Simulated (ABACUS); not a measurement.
Re: band-structure run

System: Re (2 atoms in the cell).
Method: Kohn-Sham DFT of a periodic cell, PBEsol, PseudoDojo NC SR 0.5 PBE standard, no spin polarisation (ABACUS 3.10.1).

The structure derives from an entry of the Crystallography Open Database. It belongs to a series of runs on one base structure; here: bands on the converged density.

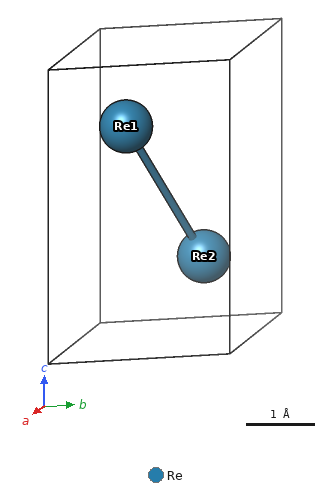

**Figure 1.** The structure as given in the input (ball-and-stick view of the cell of the calculation, seen slightly off an axis; atoms are numbered from 1 in the order of the input). Near neighbours in the crystal (not all of them lie inside the picture): Re has 12 Re at 2.74 to 2.76 Å.

Input:
```
INPUT_PARAMETERS
suffix              Re
calculation         nscf
basis_type          pw
pseudo_dir          ./
symmetry            -1
dft_functional      pbesol
ecutwfc             73.0
pseudo_rcut         10
nspin               1
nbands              25
ks_solver           dav
smearing_method     fd
smearing_sigma      0.00367493
scf_thr             1e-08
scf_nmax            100
mixing_type         broyden
mixing_beta         0.7
init_chg            file
pw_diag_thr         1e-07
out_band            1
kpar                4
```

File STRU:
```
ATOMIC_SPECIES
Re 186.2070 Re.upf

LATTICE_CONSTANT
1.8897261246

LATTICE_VECTORS
2.7608000000 0.0000000000 0.0000000000
-1.3804000000 2.3909229348 0.0000000000
0.0000000000 0.0000000000 4.4582000000

ATOMIC_POSITIONS
Cartesian

Re
0.0
2
1.3804000001 0.7969743115 3.3436500000 1 1 1
-0.0000000001 1.5939486233 1.1145500000 1 1 1
```

File KPT:
```
K_POINTS
12
Line
0.00000000 0.00000000 0.00000000 10 // G
0.50000000 0.00000000 0.00000000 10 // M
0.33333333 0.33333333 0.00000000 10 // K
0.00000000 0.00000000 0.00000000 10 // G
0.00000000 0.00000000 0.50000000 10 // A
0.50000000 0.00000000 0.50000000 10 // L
0.33333333 0.33333333 0.50000000 10 // H
0.00000000 0.00000000 0.50000000 1 // A
0.50000000 0.00000000 0.50000000 10 // L
0.50000000 0.00000000 0.00000000 1 // M
0.33333333 0.33333333 0.00000000 10 // K
0.33333333 0.33333333 0.50000000 1 // H
```

Launch command:
```bash
OMP_NUM_THREADS=1 mpirun -np 4 abacus > log
```

What the program printed:
```
ABACUS v3.10.1

               Atomic-orbital Based Ab-initio Computation at UStc

 ------------------------------------------------------------------------------------

 READING GENERAL INFORMATION
                           global_out_dir = OUT.Re/
                           global_in_card = INPUT
                               pseudo_dir = ./
                              orbital_dir =
                                    DSIZE = 4
                                    GSIZE = 1

 READING UNITCELL INFORMATION
                                    ntype = 1
                  lattice constant (Bohr) = 1.88973
              lattice constant (Angstrom) = 1

 READING ATOM TYPE 1
                               atom label = Re
                      L=0, number of zeta = 1
                      L=1, number of zeta = 1
                      L=2, number of zeta = 1
             number of atom for this type = 2

                        TOTAL ATOM NUMBER = 2
CARTESIAN COORDINATES ( UNIT =       1.889726124600 Bohr ).
    atom                   x                   y                   z     mag                  vx                  vy                  vz
tauc_Re1            1.3804000001        0.7969743115        3.3436500000  0.0000        0.0000000000        0.0000000000        0.0000000000
tauc_Re2           -0.0000000001        1.5939486233        1.1145500000  0.0000        0.0000000000        0.0000000000        0.0000000000

                          Volume (Bohr^3) = 198.59
                             Volume (A^3) = 29.4279

 Lattice vectors: (Cartesian coordinate: in unit of a_0)
              +2.7608                  +0                  +0
              -1.3804            +2.39092                  +0
                   +0                  +0             +4.4582
 Reciprocal vectors: (Cartesian coordinate: in unit of 2 pi/a_0)
            +0.362214           +0.209124                  -0
                   -0           +0.418249                  -0
                   +0                  -0           +0.224306
 The esolver type has been set to : ksdft_pw

                PAO radial cut off (Bohr) = 10

 Read in pseudopotential file is Re.upf
                     pseudopotential type = NC
          exchange-correlation functional = PBE
                 nonlocal core correction = 1
                        valence electrons = 15
                                     lmax = 3
                           number of zeta = 4
                     number of projectors = 8
                           L of projector = 0
                           L of projector = 0
                           L of projector = 1
                           L of projector = 1
                           L of projector = 2
                           L of projector = 2
                           L of projector = 3
                           L of projector = 3
 XC functional updated to : pbesol
          exchange-correlation functional = PBESOL
     initial pseudo atomic orbital number = 20

 SETUP THE ELECTRONS NUMBER
            electron number of element Re = 15
      total electron number of element Re = 30
            AUTOSET number of electrons:  = 30
                           occupied bands = 15
                                   NBANDS = 25
                                   NLOCAL = 18

%%%%%%%%%%%%%%%%%%%%%%%%%%%%%%%%%%%%%%%%%%%%%%%%%%%%%%%%%%%%%%%%%%%%%%%%%%%%%%%%%%%%%%%%%%%%%%%%%%%%%%%%%%
 Warning: the number of valence electrons in pseudopotential > 7 for Re: [Xe] 4f14 5d5 6s2
 Pseudopotentials with additional electrons can yield (more) accurate outcomes, but may be less efficient.
 If you're confident that your chosen pseudopotential is appropriate, you can safely ignore this warning.
%%%%%%%%%%%%%%%%%%%%%%%%%%%%%%%%%%%%%%%%%%%%%%%%%%%%%%%%%%%%%%%%%%%%%%%%%%%%%%%%%%%%%%%%%%%%%%%%%%%%%%%%%%

 SETUP THE PLANE WAVE BASIS
 energy cutoff for charge/potential (unit:Ry) = 292
            fft grid for charge/potential = [ 30, 30, 45 ]
                        fft grid division = [ 1, 1, 1 ]
        big fft grid for charge/potential = [ 30, 30, 45 ]
                                     nbxx = 40500
                                     nrxx = 40500

 SETUP PLANE WAVES FOR CHARGE/POTENTIAL
                    number of plane waves = 16659
                         number of sticks = 547

 PARALLEL PW FOR CHARGE/POTENTIAL
     PROC   COLUMNS(POT)             PW
        1            547          16659
 --------------- sum -------------------
        1            547          16659
                            number of |g| = 859
                                  max |g| = 26.3427
                                  min |g| = 0

----------- Double Check Mixing Parameters Begin ------------
mixing_type: broyden
mixing_beta: 0.7
mixing_gg0: 1
mixing_gg0_min: 0.1
mixing_ndim: 8
----------- Double Check Mixing Parameters End ------------

 SETUP K-POINTS
                                    nspin = 1
                                   nkstot = 93
K-POINTS DIRECT COORDINATES
 KPOINTS    DIRECT_X    DIRECT_Y    DIRECT_Z  WEIGHT
       1  0.00000000  0.00000000  0.00000000  1.0000
       2  0.05000000  0.00000000  0.00000000  1.0000
       3  0.10000000  0.00000000  0.00000000  1.0000
       4  0.15000000  0.00000000  0.00000000  1.0000
       5  0.20000000  0.00000000  0.00000000  1.0000
       6  0.25000000  0.00000000  0.00000000  1.0000
       7  0.30000000  0.00000000  0.00000000  1.0000
       8  0.35000000  0.00000000  0.00000000  1.0000
       9  0.40000000  0.00000000  0.00000000  1.0000
      10  0.45000000  0.00000000  0.00000000  1.0000
      11  0.50000000  0.00000000  0.00000000  1.0000
      12  0.48333333  0.03333333  0.00000000  1.0000
      13  0.46666667  0.06666667  0.00000000  1.0000
      14  0.45000000  0.10000000  0.00000000  1.0000
      15  0.43333333  0.13333333  0.00000000  1.0000
      16  0.41666666  0.16666666  0.00000000  1.0000
      17  0.40000000  0.20000000  0.00000000  1.0000
      18  0.38333333  0.23333333  0.00000000  1.0000
      19  0.36666666  0.26666666  0.00000000  1.0000
      20  0.35000000  0.30000000  0.00000000  1.0000
      21  0.33333333  0.33333333  0.00000000  1.0000
      22  0.30000000  0.30000000  0.00000000  1.0000
      23  0.26666666  0.26666666  0.00000000  1.0000
      24  0.23333333  0.23333333  0.00000000  1.0000
      25  0.20000000  0.20000000  0.00000000  1.0000
      26  0.16666666  0.16666666  0.00000000  1.0000
      27  0.13333333  0.13333333  0.00000000  1.0000
      28  0.10000000  0.10000000  0.00000000  1.0000
      29  0.06666667  0.06666667  0.00000000  1.0000
      30  0.03333333  0.03333333  0.00000000  1.0000
[... 63 further k points ...]

           k-point number in this process = 24
       minimum distributed K point number = 23

[... K-POINTS CARTESIAN COORDINATES: 24 rows ...]

[... K-POINTS DIRECT COORDINATES: 24 rows ...]

 SETUP PLANE WAVES FOR WAVE FUNCTIONS
     energy cutoff for wavefunc (unit:Ry) = 73
              fft grid for wave functions = [ 30, 30, 45 ]
                    number of plane waves = 2755
                         number of sticks = 163

 PARALLEL PW FOR WAVE FUNCTIONS
     PROC   COLUMNS(POT)             PW
        1            163           2755
 --------------- sum -------------------
        1            163           2755

 SETUP NONLOCAL PSEUDOPOTENTIALS IN PLANE WAVE BASIS
 Re non-local projectors:
 projector 1 L=0
 projector 2 L=0
 projector 3 L=1
 projector 4 L=1
 projector 5 L=2
 projector 6 L=2
 projector 7 L=3
 projector 8 L=3
      TOTAL NUMBER OF NONLOCAL PROJECTORS = 64

 Init Non-Local PseudoPotential table :
 Init Non-Local-Pseudopotential done.

                                     npwx = 2121

 Make real space PAO into reciprocal space.
       max mesh points in Pseudopotential = 1001
     dq(describe PAO in reciprocal space) = 0.01
                                    max q = 1030

 number of pseudo atomic orbitals for Re is 4
WARNING: norm of atomic wavefunction # 3 of atomic type Re is 0.999994, renormalized
WARNING: norm of atomic wavefunction # 4 of atomic type Re is 0.999936, renormalized

 -------------------------------------------
 NONSELF-CONSISTENT
 -------------------------------------------
                                 init_chg = file
 try to read charge from file
 Read in the charge density: OUT.Re//Re-CHARGE-DENSITY.restart

 PW ALGORITHM --------------- ION=   1  ELEC=   1--------------------------------
 k(1/93) Iter steps (avg)=15 threshold=1e-07
 k(2/93) Iter steps (avg)=20 threshold=1e-07
 k(3/93) Iter steps (avg)=19 threshold=1e-07
 k(4/93) Iter steps (avg)=21 threshold=1e-07
 k(5/93) Iter steps (avg)=25 threshold=1e-07
 k(6/93) Iter steps (avg)=26 threshold=1e-07
 k(7/93) Iter steps (avg)=27 threshold=1e-07
 k(8/93) Iter steps (avg)=10 threshold=1e-07
 k(9/93) Iter steps (avg)=10 threshold=1e-07
 k(10/93) Iter steps (avg)=10 threshold=1e-07
 k(11/93) Iter steps (avg)=10 threshold=1e-07
 k(12/93) Iter steps (avg)=10 threshold=1e-07
 k(13/93) Iter steps (avg)=10 threshold=1e-07
 k(14/93) Iter steps (avg)=10 threshold=1e-07
 k(15/93) Iter steps (avg)=12 threshold=1e-07
 k(16/93) Iter steps (avg)=12 threshold=1e-07
 k(17/93) Iter steps (avg)=14 threshold=1e-07
 k(18/93) Iter steps (avg)=15 threshold=1e-07
 k(19/93) Iter steps (avg)=16 threshold=1e-07
 k(20/93) Iter steps (avg)=24 threshold=1e-07
 k(21/93) Iter steps (avg)=23 threshold=1e-07
 k(22/93) Iter steps (avg)=19 threshold=1e-07
 k(23/93) Iter steps (avg)=16 threshold=1e-07
 k(24/93) Iter steps (avg)=15 threshold=1e-07
[... levels at 24 k points of this process ...]

 Density error is 0.00000000000
                          Error Threshold = 1.00000000000e-07
----------------------------------------------------------
     Energy           Rydberg                 eV
----------------------------------------------------------
 E_KohnSham     -346.6587689686      -4716.5345196384
 E_KS(sigma->0) -346.6579310136      -4716.5231186756
 E_Harris       -346.6587689686      -4716.5345196384
 E_band         -10.3089058549       -140.2598597716
 E_one_elec     -34.9931621061       -476.1063956807
 E_Hartree      37.7271130473        513.3037065341
 E_xc           -68.7294734561       -935.1124595432
 E_Ewald        -280.6615705437      -3818.5965690229
 E_entropy(-TS) -0.0016759100        -0.0228019256
 E_descf        0.0000000000         0.0000000000
 E_exx          0.0000000000         0.0000000000
 E_Fermi        1.7684308165         24.0607356237
----------------------------------------------------------

 charge density convergence is achieved
 final etot is -4716.5345196 eV
 EFERMI = 24.060735624 eV

 STATE ENERGY(eV) AND OCCUPATIONS    NSPIN == 1
 1/24 kpoint (Cartesian) = 0.0000 0.0000 0.0000 (2069 pws)
       1       -55.6686      0.0215054
       2       -55.5444      0.0215054
       3       -18.1909      0.0215054
       4       -17.1231      0.0215054
       5       -17.1231      0.0215054
       6       -16.9460      0.0215054
       7       -16.9460      0.0215054
       8       -16.9268      0.0215054
       9        14.1342      0.0215054
      10        17.3850      0.0215054
      11        22.4510      0.0215054
      12        22.4510      0.0215054
      13        22.4534      0.0215054
      14        23.2935      0.0215054
      15        23.2935      0.0215054
      16        24.2262    0.000758143
      17        24.2262    0.000758143
      18        24.6489    1.67494e-07
      19        27.4195    1.44187e-31
      20        27.4195    1.44187e-31
      21        33.9748    1.66025e-88
      22        37.4465        0.00000
      23        39.4429        0.00000
      24        41.0379        0.00000
      25        45.9001        0.00000

 2/24 kpoint (Cartesian) = 0.018111 0.010456 0.0000 (2069 pws)
       1       -55.6661      0.0215054
       2       -55.5433      0.0215054
       3       -18.1811      0.0215054
       4       -17.1460      0.0215054
       5       -17.1305      0.0215054
       6       -16.9699      0.0215054
       7       -16.9494      0.0215054
       8       -16.9309      0.0215054
       9        14.2387      0.0215054
      10        17.4832      0.0215054
      11        22.1217      0.0215054
      12        22.5448      0.0215054
      13        22.7463      0.0215054
      14        23.2164      0.0215054
      15        23.3824      0.0215053
      16        24.0270      0.0142492
      17        24.1442     0.00341027
      18        24.3640    4.98610e-05
      19        27.4769    4.56795e-32
      20        27.9090    8.07788e-36
      21        33.9767    1.59672e-88
      22        37.6809        0.00000
      23        39.5921        0.00000
      24        41.2092        0.00000
      25        44.6994        0.00000

 3/24 kpoint (Cartesian) = 0.036221 0.020912 0.0000 (2075 pws)
       1       -55.6588      0.0215054
       2       -55.5400      0.0215054
       3       -18.1525      0.0215054
       4       -17.2123      0.0215054
       5       -17.1517      0.0215054
       6       -17.0386      0.0215054
       7       -16.9593      0.0215054
       8       -16.9430      0.0215054
       9        14.5447      0.0215054
      10        17.7633      0.0215054
      11        21.7385      0.0215054
      12        22.8237      0.0215054
      13        22.9371      0.0215054
      14        23.1253      0.0215054
      15        23.2458      0.0215054
      16        23.6458      0.0215000
      17        23.9242      0.0201903
      18        24.1338     0.00404639
      19        27.6248    2.37348e-33
      20        28.9447    8.14764e-45
      21        33.9563    2.40521e-88
      22        38.3448        0.00000
      23        39.9988        0.00000
      24        41.7258        0.00000
      25        43.3421        0.00000

 4/24 kpoint (Cartesian) = 0.054332 0.031369 0.0000 (2090 pws)
       1       -55.6473      0.0215054
       2       -55.5350      0.0215054
       3       -18.1062      0.0215054
       4       -17.3154      0.0215054
       5       -17.1840      0.0215054
       6       -17.1438      0.0215054
       7       -16.9755      0.0215054
       8       -16.9635      0.0215054
       9        15.0285      0.0215054
      10        18.1719      0.0215054
      11        21.3450      0.0215054
      12        22.3305      0.0215054
      13        22.6725      0.0215054
      14        23.2797      0.0215054
      15        23.4856      0.0215052
      16        23.6214      0.0215021
      17        23.9063      0.0205682
      18        24.0745     0.00927945
      19        27.8128    5.52820e-35
      20        30.1514    2.68937e-55
      21        33.8636    1.53563e-87
      22        39.2917        0.00000
      23        40.4418        0.00000
      24        42.3523        0.00000
      25        42.5583        0.00000

 5/24 kpoint (Cartesian) = 0.072443 0.041825 0.0000 (2104 pws)
       1       -55.6325      0.0215054
       2       -55.5291      0.0215054
       3       -18.0448      0.0215054
       4       -17.4448      0.0215054
       5       -17.2731      0.0215054
       6       -17.2236      0.0215054
       7       -16.9966      0.0215054
       8       -16.9923      0.0215054
       9        15.6485      0.0215054
      10        18.5863      0.0215054
      11        21.0529      0.0215054
      12        21.4573      0.0215054
      13        22.3890      0.0215054
      14        23.2878      0.0215054
      15        23.6498      0.0214996
      16        23.8987      0.0206958
      17        23.9885      0.0173990
      18        24.6518    1.57931e-07
      19        27.9981    1.35728e-36
      20        31.4064    3.37959e-66
      21        33.6771    6.39990e-86
      22        39.9245        0.00000
      23        40.1999        0.00000
      24        42.3838        0.00000
      25        42.4525        0.00000

 6/24 kpoint (Cartesian) = 0.090553 0.052281 0.0000 (2096 pws)
       1       -55.6155      0.0215054
       2       -55.5229      0.0215054
       3       -17.9714      0.0215054
       4       -17.5876      0.0215054
       5       -17.4126      0.0215054
       6       -17.2664      0.0215054
       7       -17.0295      0.0215054
       8       -17.0207      0.0215054
       9        16.3399      0.0215054
      10        18.7984      0.0215054
      11        20.6757      0.0215054
      12        21.0135      0.0215054
      13        22.2389      0.0215054
      14        22.9612      0.0215054
      15        23.3889      0.0215053
      16        24.6352    2.20170e-07
      17        24.6577    1.40449e-07
      18        25.3517    1.31665e-13
      19        28.1563    5.73625e-38
      20        32.6484    5.51202e-77
      21        33.4265    9.60753e-84
      22        39.0500        0.00000
      23        39.4320        0.00000
      24        41.1549        0.00000
      25        43.1286        0.00000

[... levels at 18 further k points ...]

 --------------------------------------------
 !FINAL_ETOT_IS -4716.534519638386 eV
 --------------------------------------------

 Output bands in file: OUT.Re/BANDS_1.dat
```

Standard output:
```
ABACUS v3.10.1

               Atomic-orbital Based Ab-initio Computation at UStc

 dft_functional readin is: pbesol
 dft_functional in pseudopot file is: PBE
 Please make sure this is what you need

%%%%%%%%%%%%%%%%%%%%%%%%%%%%%%%%%%%%%%%%%%%%%%%%%%%%%%%%%%%%%%%%%%%%%%%%%%%%%%%%%%%%%%%%%%%%%%%%%%%%%%%%%
 Warning: the number of valence electrons in pseudopotential > 7 for Re: [Xe] 4f14 5d5 6s2
 Pseudopotentials with additional electrons can yield (more) accurate outcomes, but may be less efficient.
 If you're confident that your chosen pseudopotential is appropriate, you can safely ignore this warning.
%%%%%%%%%%%%%%%%%%%%%%%%%%%%%%%%%%%%%%%%%%%%%%%%%%%%%%%%%%%%%%%%%%%%%%%%%%%%%%%%%%%%%%%%%%%%%%%%%%%%%%%%%

 UNIFORM GRID DIM        : 30 * 30 * 45
 UNIFORM GRID DIM(BIG)   : 30 * 30 * 45
 ---------------------------------------------------------
 ---------------------------------------------------------
 SPIN    KPOINTS         PROCESSORS  THREADS
 1       93              4           4
 ---------------------------------------------------------
 Use plane wave basis
 ---------------------------------------------------------
 ELEMENT NATOM       XC
 Re      2
 ---------------------------------------------------------
 Initial plane wave basis and FFT box
 ---------------------------------------------------------
 -------------------------------------------
 NONSELF-CONSISTENT :
 -------------------------------------------
 START CHARGE      : file
 ITER       ETOT/eV          EDIFF/eV         DRHO     TIME/s
 DA1     -4.71653452e+03   0.00000000e+00   0.0000e+00   2.97
```

Results in brief:

- outcome: converged
- space group (tolerance 0.01 Å): P6₃/mmc (194)
- electrons treated: 30
- Fermi energy of the self-consistent step: 23.983 eV
- hardware: 4 threads of AMD EPYC (Zen 5), 16 GiB of memory available, shared host
- wall time: 3.3 s (CPU time 13 s)
- peak memory: 0.36 GiB

Remarks:

Spin–orbit coupling is left out, which matters for Re.
